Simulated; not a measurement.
# BCl2(CCH) (C2HBCl2): one molecule under many settings, part 2 of 2

Gaussian basis; the settings change from run to run.

**8. PBE0/cc-pVTZ-DK**

This run has charge +1, multiplicity 2.

in.yaml

```yaml
crystal:
  periodic: [false, false, false]
  atoms:
    - {symbol: B, position_ang: [0.523724, 0.905659, 0.004153]}
    - {symbol: Cl, position_ang: [2.279572, 0.913530, 0.057872]}
    - {symbol: Cl, position_ang: [-0.344831, 2.432073, -0.040241]}
    - {symbol: C, position_ang: [-0.233953, -0.404092, -0.003503]}
    - {symbol: C, position_ang: [-0.842738, -1.458626, -0.007557]}
    - {symbol: H, position_ang: [-1.381765, -2.388554, -0.010723]}
basis:
  gaussian: {orbitals: cc-pVTZ-DK}
total_charge: 1
magnetization: {spin_polarized: true, initial_magnetization: 1}
hamiltonian: {xc: {name: PBE0}}
scf: {omitted_lower_state_checks: [starts]}
output: {forces: true}
```

On the command line:

```sh
$ dft run in.yaml --threads 2 --pin off --events-out ev --progress --plain --max-ram 4352MiB
```

Output, shortened:

```text
Functional definition: PBE0
  name "PBE0"
  cite "Adamo & Barone, J. Chem. Phys. 110, 6158 (1999) doi:10.1063/1.478522"
  cite "Perdew, Burke & Ernzerhof, Phys. Rev. Lett. 77, 3865 (1996) doi:10.1103/PhysRevLett.77.3865"
  parent pbe
[...]
1233 factors; their error is unknown
[...]
mean field -27870.15432285 eV, -1024.2092802956 hartree, gradient 1.6e-5 eV, S^2 0.756470; 0 other end points of the search recorded, 0 dependent functions left out
[...]
reference -27870.15434871 eV, -1024.2092812460 hartree; 26, 25 occupied and 146, 147 virtual orbitals, 1233 factors
Total energy: -27870.15434871 eV, -1024.2092812460 hartree
Relativity: scalar
Atom 0 at     0.523724     0.905659     0.004153 Å, force     0.581032     1.009604     0.004344 eV/Å
Atom 1 at     2.279572     0.913530     0.057872 Å, force    -1.006337    -0.204943    -0.028423 eV/Å
Atom 2 at    -0.344831     2.432073    -0.040241 Å, force     0.325019    -0.975636     0.021354 eV/Å
Atom 3 at    -0.233953    -0.404092    -0.003503 Å, force     0.850369     1.463225     0.008628 eV/Å
Atom 4 at    -0.842738    -1.458626    -0.007557 Å, force    -0.752920    -1.291338    -0.004609 eV/Å
Atom 5 at    -1.381765    -2.388554    -0.010723 Å, force     0.002837    -0.000911    -0.001296 eV/Å
Dipole moment:    -0.558665    -0.966250    -0.004702 e Å
Checks for a lower state left out: starts
```

Wall time 14 s (2 threads of Intel Xeon Platinum 8259CL at 2.50GHz, shared host).

Largest force 1.692 eV/Å, ⟨S²⟩ 0.756.

**9. B3LYP5/def2-mTZVP**

Options: charge -1, multiplicity 2.

in.yaml, as its differences from that of step 8:

```diff
@@ -10,7 +10,6 @@
 basis:
-  gaussian: {orbitals: cc-pVTZ-DK}
-total_charge: 1
+  gaussian: {orbitals: def2-mTZVP}
+total_charge: -1
 magnetization: {spin_polarized: true, initial_magnetization: 1}
-hamiltonian: {xc: {name: PBE0}}
-scf: {omitted_lower_state_checks: [starts]}
+hamiltonian: {xc: {name: B3LYP5}}
 output: {forces: true}
```

Same command.

Output, shortened:

```text
Functional definition: B3LYP5
  name "B3LYP5"
  cite "Stephens, Devlin, Chabalowski & Frisch, J. Phys. Chem. 98, 11623 (1994) doi:10.1021/j100096a001"
  cite "Becke, Phys. Rev. A 38, 3098 (1988) doi:10.1103/PhysRevA.38.3098"
  cite "Lee, Yang & Parr, Phys. Rev. B 37, 785 (1988) doi:10.1103/PhysRevB.37.785"
  cite "Vosko, Wilk & Nusair, Can. J. Phys. 58, 1200 (1980) doi:10.1139/p80-159"
[...]
931 factors; integrals over basis functions are off by at most 1.4e-3 eV
[...]
mean field -27809.61628536 eV, -1021.9845484520 hartree, gradient 3.7e-5 eV, S^2 0.758579; 0 other end points of the search recorded, 0 dependent functions left out
[...]
reference -27809.61652750 eV, -1021.9845573505 hartree; 27, 26 occupied and 77, 78 virtual orbitals, 931 factors
Total energy: -27809.61652750 eV, -1021.9845573505 hartree
Atom 0 at     0.523724     0.905659     0.004153 Å, force    -1.488915    -2.569293    -0.017547 eV/Å
Atom 1 at     2.279572     0.913530     0.057872 Å, force     1.918115     0.156708     0.056661 eV/Å
Atom 2 at    -0.344831     2.432073    -0.040241 Å, force    -0.819491     1.740137    -0.045679 eV/Å
Atom 3 at    -0.233953    -0.404092    -0.003503 Å, force     1.068900     1.843077     0.014338 eV/Å
Atom 4 at    -0.842738    -1.458626    -0.007557 Å, force    -0.928305    -1.598194    -0.008751 eV/Å
Atom 5 at    -1.381765    -2.388554    -0.010723 Å, force     0.249696     0.427564     0.000978 eV/Å
Dipole moment:     0.137380     0.238020     0.001900 e Å
```

Run time: 7 s. Hardware: 2 threads of Intel Xeon Platinum 8259CL at 2.50GHz, shared host.

Largest force 2.970 eV/Å, ⟨S²⟩ 0.759.

**10. BHLYP/6-31++G****

in.yaml, as its differences from that of step 9:

```diff
@@ -10,6 +10,4 @@
 basis:
-  gaussian: {orbitals: def2-mTZVP}
-total_charge: -1
-magnetization: {spin_polarized: true, initial_magnetization: 1}
-hamiltonian: {xc: {name: B3LYP5}}
+  gaussian: {orbitals: "6-31++G**"}
+hamiltonian: {xc: {name: BHLYP}}
 output: {forces: true}
```

Launched as before.

Output, shortened:

```text
Functional definition: BHLYP
  name "BHLYP"
  cite "Becke, J. Chem. Phys. 98, 1372 (1993) doi:10.1063/1.464304"
  cite "Becke, Phys. Rev. A 38, 3098 (1988) doi:10.1103/PhysRevA.38.3098"
  cite "Lee, Yang & Parr, Phys. Rev. B 37, 785 (1988) doi:10.1103/PhysRevB.37.785"
[...]
949 factors; integrals over basis functions are off by at most 1.0e-3 eV
[...]
mean field -27810.05484447 eV, -1022.0006652019 hartree, gradient 8.8e-5 eV, S^2 0.000000; 0 other end points of the search recorded, 0 dependent functions left out
[...]
reference -27810.05504593 eV, -1022.0006726055 hartree; 26, 26 occupied and 83, 83 virtual orbitals, 949 factors
Total energy: -27810.05504593 eV, -1022.0006726055 hartree
Atom 0 at     0.523724     0.905659     0.004153 Å, force    -0.010556    -0.013631    -0.001482 eV/Å
Atom 1 at     2.279572     0.913530     0.057872 Å, force    -0.259078     0.011563    -0.008222 eV/Å
Atom 2 at    -0.344831     2.432073    -0.040241 Å, force     0.140156    -0.220097     0.006711 eV/Å
Atom 3 at    -0.233953    -0.404092    -0.003503 Å, force    -0.644716    -1.124184    -0.001100 eV/Å
Atom 4 at    -0.842738    -1.458626    -0.007557 Å, force     0.489009     0.858791     0.003819 eV/Å
Atom 5 at    -1.381765    -2.388554    -0.010723 Å, force     0.285186     0.487558     0.000273 eV/Å
Dipole moment:    -0.214851    -0.371368    -0.001541 e Å
```

It took 3.8 s on 2 threads of Intel Xeon Platinum 8259CL at 2.50GHz, shared host.

Largest force 1.296 eV/Å, dipole 2.06 D.

**11. CAM-B3LYP/ANO-RCC-VTZP**

in.yaml, as its differences from that of step 10:

```diff
@@ -10,4 +10,5 @@
 basis:
-  gaussian: {orbitals: "6-31++G**"}
-hamiltonian: {xc: {name: BHLYP}}
+  gaussian: {orbitals: ANO-RCC-VTZP}
+hamiltonian: {xc: {name: CAM-B3LYP}}
+scf: {omitted_lower_state_checks: [starts]}
 output: {forces: true}
```

Launched as before.

Output, shortened:

```text
Functional definition: CAM-B3LYP
  name "CAM-B3LYP"
  cite "Yanai, Tew & Handy, Chem. Phys. Lett. 393, 51 (2004) doi:10.1016/j.cplett.2004.06.011"
  cite "Iikura, Tsuneda, Yanai & Hirao, J. Chem. Phys. 115, 3540 (2001) doi:10.1063/1.1383587"
  cite "Becke, Phys. Rev. A 38, 3098 (1988) doi:10.1103/PhysRevA.38.3098"
  cite "Lee, Yang & Parr, Phys. Rev. B 37, 785 (1988) doi:10.1103/PhysRevB.37.785"
  cite "Vosko, Wilk & Nusair, Can. J. Phys. 58, 1200 (1980) doi:10.1139/p80-159"
[...]
  # Exact exchange under (alpha + beta erf(omega r))/r, Becke's under what is left of 1/r.
[...]
1415 factors; their error is unknown
328 factors; integrals over basis functions are off by at most 1.2e-5 eV
[...]
mean field -27892.16503248 eV, -1025.0181589550 hartree, gradient 7.9e-5 eV, S^2 0.000000; 0 other end points of the search recorded, 0 dependent functions left out
[...]
reference -27892.16516627 eV, -1025.0181638717 hartree; 26, 26 occupied and 146, 146 virtual orbitals, 1415 factors
Total energy: -27892.16516627 eV, -1025.0181638717 hartree
Relativity: scalar
Atom 0 at     0.523724     0.905659     0.004153 Å, force     0.009690     0.021111    -0.000992 eV/Å
Atom 1 at     2.279572     0.913530     0.057872 Å, force    -0.339488     0.007102    -0.010617 eV/Å
Atom 2 at    -0.344831     2.432073    -0.040241 Å, force     0.176318    -0.291933     0.008673 eV/Å
Atom 3 at    -0.233953    -0.404092    -0.003503 Å, force    -0.835256    -1.454126    -0.002843 eV/Å
Atom 4 at    -0.842738    -1.458626    -0.007557 Å, force     0.767003     1.339715     0.005719 eV/Å
Atom 5 at    -1.381765    -2.388554    -0.010723 Å, force     0.221733     0.378132     0.000060 eV/Å
Dipole moment:    -0.184011    -0.318081    -0.001266 e Å
Checks for a lower state left out: starts
```

Wall time 20 s (2 threads of Intel Xeon Platinum 8259CL at 2.50GHz, shared host); peak memory 0.64 GiB.

Largest force 1.677 eV/Å, dipole 1.77 D.

**12. PBE/cc-pVTZ-DK**

Options: atoms shaken by 0.15 Å, D4 dispersion, the search for lower states set to off.

in.yaml

```yaml
crystal:
  periodic: [false, false, false]
  atoms:
    - {symbol: B, position_ang: [0.402927, 0.750781, -0.116246]}
    - {symbol: Cl, position_ang: [2.085633, 0.819498, 0.042568]}
    - {symbol: Cl, position_ang: [-0.207897, 2.611977, 0.246692]}
    - {symbol: C, position_ang: [-0.352355, -0.565899, -0.070076]}
    - {symbol: C, position_ang: [-0.898689, -1.430110, 0.213793]}
    - {symbol: H, position_ang: [-1.392939, -2.481220, -0.054633]}
basis:
  gaussian: {orbitals: cc-pVTZ-DK}
hamiltonian: {xc: {name: PBE}, dispersion: d4}
scf: {lower_state_search: off}
```

Same command.

Output, shortened:

```text
Functional definition: PBE
  name "PBE"
  cite "Perdew, Burke & Ernzerhof, Phys. Rev. Lett. 77, 3865 (1996) doi:10.1103/PhysRevLett.77.3865"
  parent pbe
[...]
1159 factors; their error is unknown
[...]
mean field -27875.96504581 eV, -1024.4228204256 hartree, gradient 3.1e-6 eV, S^2 0.000000; 0 other end points of the search recorded, 0 dependent functions left out
reference -27875.96508247 eV, -1024.4228217730 hartree; 26, 26 occupied and 146, 146 virtual orbitals, 1159 factors
Total energy: -27876.12842286 eV, -1024.4288244215 hartree
Relativity: scalar
Checks for a lower state left out: stability, starts, cluster_reference, orbital_swaps, neighbouring_geometries, increment
```

Run time: 1.8 s. Hardware: 2 threads of Intel Xeon Platinum 8259CL at 2.50GHz, shared host.

**13. rPW86-PBE/def2-SVP**

Set apart from the defaults: charge +1, multiplicity 2.

in.yaml

```yaml
crystal:
  periodic: [false, false, false]
  atoms:
    - {symbol: B, position_ang: [0.523724, 0.905659, 0.004153]}
    - {symbol: Cl, position_ang: [2.279572, 0.913530, 0.057872]}
    - {symbol: Cl, position_ang: [-0.344831, 2.432073, -0.040241]}
    - {symbol: C, position_ang: [-0.233953, -0.404092, -0.003503]}
    - {symbol: C, position_ang: [-0.842738, -1.458626, -0.007557]}
    - {symbol: H, position_ang: [-1.381765, -2.388554, -0.010723]}
basis:
  gaussian: {orbitals: def2-SVP}
total_charge: 1
magnetization: {spin_polarized: true, initial_magnetization: 1}
hamiltonian: {xc: {name: rPW86-PBE}}
output: {forces: true}
```

Launched as before.

Output, shortened:

```text
Functional definition: rPW86-PBE
  name "rPW86-PBE"
  cite "Murray, Lee & Langreth, J. Chem. Theory Comput. 5, 2754 (2009) doi:10.1021/ct900365q"
  cite "Perdew, Burke & Ernzerhof, Phys. Rev. Lett. 77, 3865 (1996) doi:10.1103/PhysRevLett.77.3865"
  parent pbe
[...]
918 factors; their error is unknown
[...]
mean field -27819.31688978 eV, -1022.3410390892 hartree, gradient 7.1e-6 eV, S^2 0.751980; 6 other end points of the search recorded, 0 dependent functions left out
[...]
reference -27819.31696993 eV, -1022.3410420346 hartree; 26, 25 occupied and 57, 58 virtual orbitals, 918 factors
Total energy: -27819.31696993 eV, -1022.3410420346 hartree
Atom 0 at     0.523724     0.905659     0.004153 Å, force     0.112709     0.199528    -0.000697 eV/Å
Atom 1 at     2.279572     0.913530     0.057872 Å, force    -0.223705    -0.002877    -0.006856 eV/Å
Atom 2 at    -0.344831     2.432073    -0.040241 Å, force     0.109871    -0.196253     0.005619 eV/Å
Atom 3 at    -0.233953    -0.404092    -0.003503 Å, force     1.510394     2.606616     0.013288 eV/Å
Atom 4 at    -0.842738    -1.458626    -0.007557 Å, force    -1.257318    -2.166349    -0.008599 eV/Å
Atom 5 at    -1.381765    -2.388554    -0.010723 Å, force    -0.251951    -0.440665    -0.002755 eV/Å
Dipole moment:    -0.440904    -0.762524    -0.003601 e Å
```

Wall time 14 s (2 threads of Intel Xeon Platinum 8259CL at 2.50GHz, shared host).

Largest force 3.013 eV/Å, ⟨S²⟩ 0.752.

**14. The runs in one table**

| level | charge | multiplicity | geometry | functions | energy (eV) | time |
| --- | --- | --- | --- | --- | --- | --- |
| r2SCAN50/6-31++G** | 1 | 2 | relaxed | 109 | -27796.332 | 61 s |
| PBEsol/ANO-RCC-VTZP | 0 | 1 | relaxed | 172 | -27829.081 | 12 s |
| B97M-V/def2-TZVP | 0 | 3 | scaled | 173 | -27803.443 | 30 s |
| PBE0/aug-cc-pVDZ | 0 | 1 | scaled, point charge | 132 | -27798.775 | 3.6 s |
| SVWN5/cc-pVTZ | 0 | 1 | relaxed | 172 | -27707.163 | 2.1 s |
| r2SCANh/cc-pVTZ | 0 | 1 | shaken | 172 | -27810.143 | 9.5 s |
| PBE0/cc-pVTZ-DK | 1 | 2 | relaxed | 172 | -27870.154 | 14 s |
| B3LYP5/def2-mTZVP | -1 | 2 | relaxed | 104 | -27809.617 | 7 s |
| BHLYP/6-31++G** | 0 | 1 | relaxed | 109 | -27810.055 | 3.8 s |
| CAM-B3LYP/ANO-RCC-VTZP | 0 | 1 | relaxed | 172 | -27892.165 | 20 s |
| PBE/cc-pVTZ-DK | 0 | 1 | shaken | 172 | -27876.128 | 1.8 s |
| rPW86-PBE/def2-SVP | 1 | 2 | relaxed | 83 | -27819.317 | 14 s |

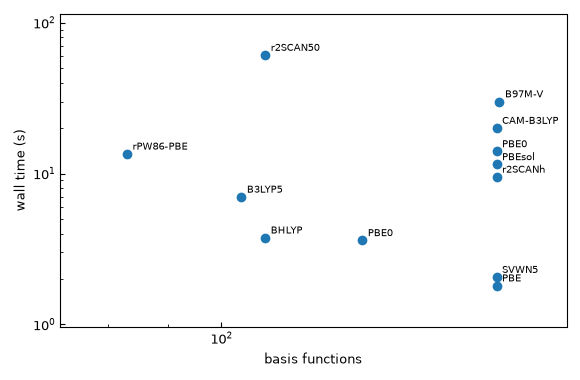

Wall time against the number of basis functions (shared host).

**15. Summary of results**

This closing draws on all 2 parts.

| quantity | value |
| --- | --- |
| runs | 12 |
| quickest | PBE/cc-pVTZ-DK, 1.8 s |
| slowest | r2SCAN50/6-31++G**, 61 s |
| spread of total energies, same state and geometry | 185.0 eV |
| dipole, same state and geometry | 1.64 to 2.06 D |

**Reading.** r2SCAN50/6-31++G** took 34 times as long as PBE/cc-pVTZ-DK. The jobs differ in tasks and options as well as level. The totals spread over 185 eV; they can't be compared across methods or bases. Some of these runs are scalar-relativistic and others not, which shifts the totals of all-electron atoms past neon by eV; core potentials, where a basis has them, take the core out of the total altogether. At the B3LYP-D4/def2-SVP geometry and in the same state, runs without warnings or point charges leave forces up to 1.68 eV/Å (CAM-B3LYP/ANO-RCC-VTZP), against 6.0 eV/Å where the atoms were moved. At that geometry and state the dipole changes by 26 % between the lowest and highest value.
